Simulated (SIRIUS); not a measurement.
The calculation's input:

```
{
  "control": {
    "processing_unit": "cpu",
    "std_evp_solver_name": "lapack",
    "gen_evp_solver_name": "lapack",
    "verbosity": 2,
    "print_forces": true,
    "ortho_rf": true,
    "use_second_variation": true,
    "rmt_max": 3.0,
    "num_bands_to_print": 24,
    "save_wf": true
  },
  "parameters": {
    "electronic_structure_method": "full_potential_lapwlo",
    "xc_functionals": ["XC_GGA_X_PBE_SOL", "XC_GGA_C_PBE_SOL"],
    "core_relativity": "dirac",
    "valence_relativity": "iora",
    "num_fv_states": 39,
    "smearing": "fermi_dirac",
    "smearing_width": 0.0018374661,
    "pw_cutoff": 22,
    "gk_cutoff": 4.26,
    "lmax_apw": 10,
    "lmax_rho": 8,
    "lmax_pot": 8,
    "num_mag_dims": 0,
    "auto_rmt": 0,
    "ngridk": [7, 7, 4],
    "shiftk": [0, 0, 0],
    "num_dft_iter": 80,
    "energy_tol": 1e-07,
    "density_tol": 1e-05,
    "use_symmetry": true
  },
  "settings": {"tol_ne": 1e-10},
  "iterative_solver": {"type": "exact"},
  "mixer": {"type": "anderson", "beta": 0.5, "max_history": 8},
  "unit_cell": {
    "lattice_vectors": [[5.9431886619, -4.2518837804, 0.0], [5.9431886619, 4.2518837804, 0.0], [0.0, 0.0, 15.5146514832]],
    "atom_types": ["Cl"],
    "atom_files": {"Cl": "Cl.json"},
    "atoms": {"Cl": [[0.37, 0.63, 0.4], [0.13, 0.87, 0.9], [0.63, 0.37, 0.6], [0.87, 0.13, 0.1]]}
  }
}
```

Launched as:

```sh
OMP_NUM_THREADS=1 sirius.scf --input=sirius_start.json --output=start.json
OMP_NUM_THREADS=1 sirius.scf --input=sirius.json --output=output.json --task=1
```

Below, planes, directions and counts refer to the conventional cell (a = 6.29 Å, b = 4.50 Å, c = 8.21 Å, α = 90.00°, β = 90.00°, γ = 90.00°).

Space group Cmce.

Theory: Kohn-Sham DFT of a periodic cell, PBEsol, all-electron FP-LAPW in SIRIUS 7.12.0.

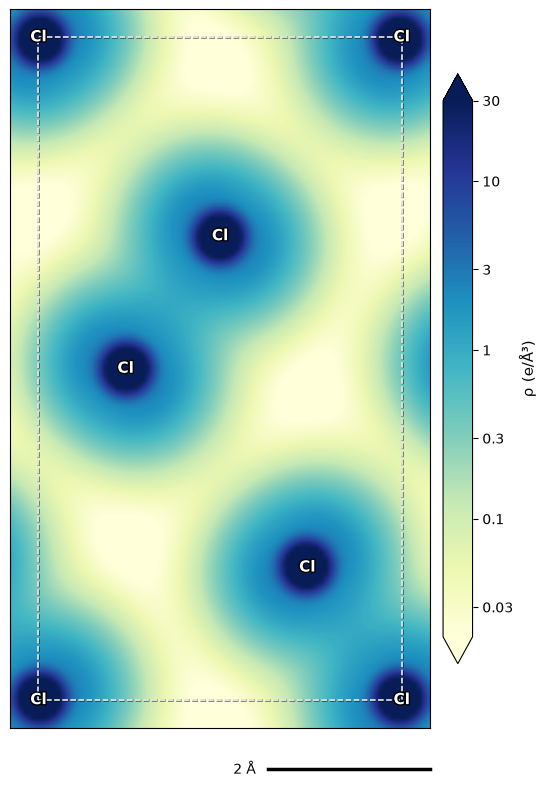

Cl. Total electron density on the (100) plane of the conventional cell.

The calculation treats all electrons.

### What do the fields say about this system?

Atoms in the plane: Cl.
Cl–Cl (2.02 Å): the density is about 1.1 e/Å³ at the midpoint.
Between the atoms the lowest density in this plane is 0.01 e/Å³.

A run of the PBEsol single point behind this (4 atoms in its input) took 10 min on one thread of Intel Xeon Platinum 8375C (Ice Lake). The host was shared with other jobs.
